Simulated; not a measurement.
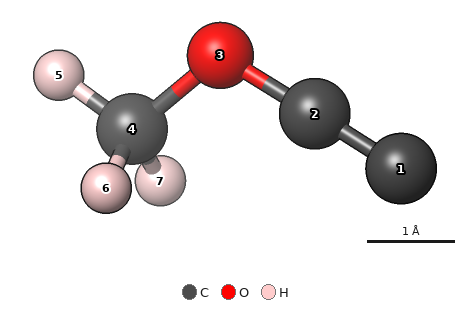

Figure 1. The structure (ball-and-stick view, seen at a tilt; atoms are numbered from 1 in the order of the input). Bond lengths as drawn: C–C 1.24 Å, C–H 1.10 Å and C–O 1.34 to 1.40 Å.

Run report: C3H3O (charge −1), single-point calculation

- system: C3H3O, charge −1, SMILES [C-]#COC
- method: RKS B3LYP-D4/def2-TZVPPD

The geometry is a minimum found at another level. The geometry comes from this level: PBE0-D4/def2-TZVPD.

## Input file
```yaml
crystal:
  periodic: [false, false, false]
  atoms:
    - {symbol: C, position_ang: [-0.005802, -2.056766, 1.498851]}
    - {symbol: C, position_ang: [0.331294, -1.290113, 0.583514]}
    - {symbol: O, position_ang: [0.685178, -0.448212, -0.403557]}
    - {symbol: C, position_ang: [-0.099329, 0.716692, -0.414420]}
    - {symbol: H, position_ang: [0.251925, 1.345792, -1.239761]}
    - {symbol: H, position_ang: [-0.003150, 1.260849, 0.534700]}
    - {symbol: H, position_ang: [-1.160116, 0.471748, -0.559327]}
basis:
  gaussian: {orbitals: "def2-TZVPPD.json"}
total_charge: -1
hamiltonian: {xc: {name: B3LYP}, dispersion: d4}
```

Launched with:
```bash
dft run in.yaml --threads 2 --pin off --events-out ev --progress --plain --max-ram 4352MiB
```

## What the program printed
```
Functional definition: B3LYP
  name "B3LYP"
  cite "Stephens, Devlin, Chabalowski & Frisch, J. Phys. Chem. 98, 11623 (1994) doi:10.1021/j100096a001"
  cite "Becke, Phys. Rev. A 38, 3098 (1988) doi:10.1103/PhysRevA.38.3098"
  cite "Lee, Yang & Parr, Phys. Rev. B 37, 785 (1988) doi:10.1103/PhysRevB.37.785"
  cite "Vosko, Wilk & Nusair, Can. J. Phys. 58, 1200 (1980) doi:10.1139/p80-159"
  parameter a0 = 0.2
  parameter ax = 0.72
  parameter ac = 0.81
  exchange = (1 - a0 - ax)*slater_x + ax*b88_x + a0*exact_x
  correlation = (1 - ac)*vwn_rpa_c + ac*lyp_c
883 factors; their error is unknown
mean field evaluation 1: about -5196.5852 eV, gradient 6.2e1 eV
mean field evaluation 2: about -5134.3392 eV, gradient 1.2e2 eV
mean field evaluation 4: about -5205.2008 eV, gradient 1.4e1 eV
mean field evaluation 8: about -5205.7771 eV, gradient 1.3e-1 eV
mean field evaluation 16: about -5205.7768 eV, gradient 5.2e-4 eV
mean field -5205.77676817 eV, -191.3087676279 hartree, gradient 1.0e-5 eV, S^2 0.000000; 0 other end points of the search recorded, 0 dependent functions left out
reference -5205.77702129 eV, -191.3087769301 hartree; 15, 15 occupied and 187, 187 virtual orbitals, 883 factors
Total energy: -5205.97577456 eV, -191.3160809780 hartree
```

## Key numbers

| quantity | value |
| --- | --- |
| outcome | converged |
| total energy | −5205.9758 eV |
| mean-field energy | −5205.7770 eV |
| dispersion energy | −0.1988 eV |
| SCF solution under orbital rotations | stable |
| hardware | 2 threads of Arm Neoverse N1, 40 GiB of memory available, shared host |
| wall time | 5.5 s (CPU time 9.8 s) |
| peak memory | 0.36 GiB |
